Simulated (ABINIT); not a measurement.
A series of runs on MgO (P6_3/mmc).

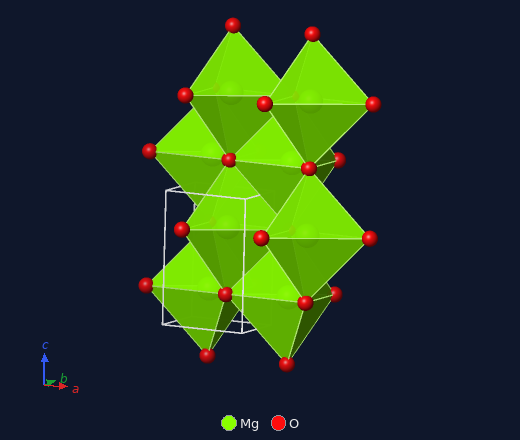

The structure (magnesium green, oxygen red). 2×1×2 cells are drawn. Some periodic images of atoms are drawn too.

```
Mg O
1.0
     3.48638    0.00000    0.00000
    -1.74319    3.01929    0.00000
     0.00000    0.00000    4.17804
Mg O
2 2
Direct
  0.66667 0.33333 0.75000
  0.33333 0.66667 0.25000
  0.66667 0.33333 0.25000
  0.33333 0.66667 0.75000
```

The cell and positions are those that the Materials Project relaxed with its own functionals (PBE, PBE+U or r2SCAN), kept fixed. This is not the form that MgO usually takes at ambient conditions.

One G0W0 run on LDA (3×3×4 mesh, 167 bands, screening to 179.6 eV, Godby-Needs plasmon pole) corrected all points of the mesh. The rows give the highest filled level at some of them and its correction, each set counted from its own valence top. Program: ABINIT 10.8.3.

| k point | LDA level (eV) | correction (eV) |
| --- | --- | --- |
| (0.000, 0.000, 0.500) | -1.285 | -0.196 |
| (0.333, 0.000, 0.500) | -0.8571 | -0.146 |
| (0.333, 0.000, 0.000) | -0.5591 | -0.103 |
| (0.333, 0.000, 0.250) | -0.5067 | -0.098 |
| Γ | 0 | 0.000 |

Fit the values against the LDA level by a straight line and predict the withheld point, (0.333, 0.333, 0.500) (LDA level = -0.3739). How good is the prediction?

Least squares: the means are x = -0.6416 and y = -0.109 eV; Σ(x − x̄)(y − ȳ) = 0.1356 and Σ(x − x̄)² = 0.8974, so the slope is 0.1511.

correction: -0.012 +0.1511 x eV, with an r.m.s. residual of 0.009 eV. It predicts -0.068 eV; the run gave -0.083 eV, a miss of −0.015 eV, 8 % of the range of the series. The prediction is good.

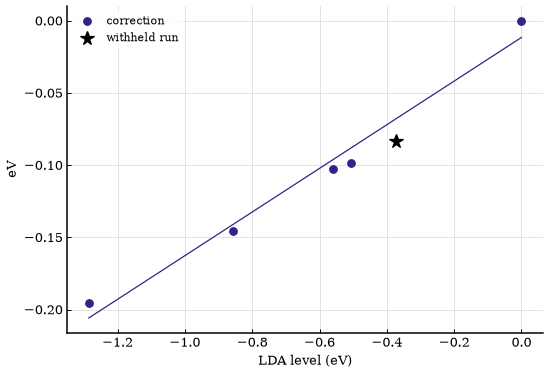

The fit and the withheld run.

A rigid shift has slope zero. Here the highest filled band is stretched by 15.1 %, and over these points the correction spans 0.20 eV.

Limits: not at the basis limit; coarse k mesh.

Measured cost of this study's runs, whether or not they are used above (ABINIT, LDA, MgO, 4 atoms, cutoff 38 Ha), all on 4 MPI ranks of Arm Neoverse V2, shared host:

| run | k-mesh | bands | screening cutoff | frequencies | wall time |
| --- | --- | --- | --- | --- | --- |
| SCF | 6×6×6 | – | – | – | 18 s |
| states at fixed density | 3×3×4 | 175 | – | – | 82 s |
| screening | 3×3×4 | 167 | 6.6 Ha | plasmon pole | 37 s |
| G0W0 self-energy | 3×3×4 | 167 | 6.6 Ha | plasmon pole | 4.2 min |

Each time is that of one step. Some steps read the files of earlier runs, which need not all be listed here.

[Paths, hosts, dates, memory and timing lines, banners, echoed tables and standing remarks are left out of the program output.]

[Logs are printed without paths, hosts, clocks, repeated set-up lines and the standing remarks that a program may print on its own settings, such as how far it seeks lower states.]

[Runs of the session that timed out or met a known fault of the program may be left out.]

[Hosts, paths, dates, database ids (printed as entryN), source tags and the programs' standing remarks are cut or masked in the printed files.]

[G0W0 gaps are taken among the corrected bands and points alone; a level outside them can change the order at an edge.]

[Where the unnamed code stands beside ABINIT at settings called matched, ABINIT's density can come from a denser mesh and the files from another edition; pairs whose starting gaps differed by over 0.03 eV were left out, so agreement reads better than it is.]
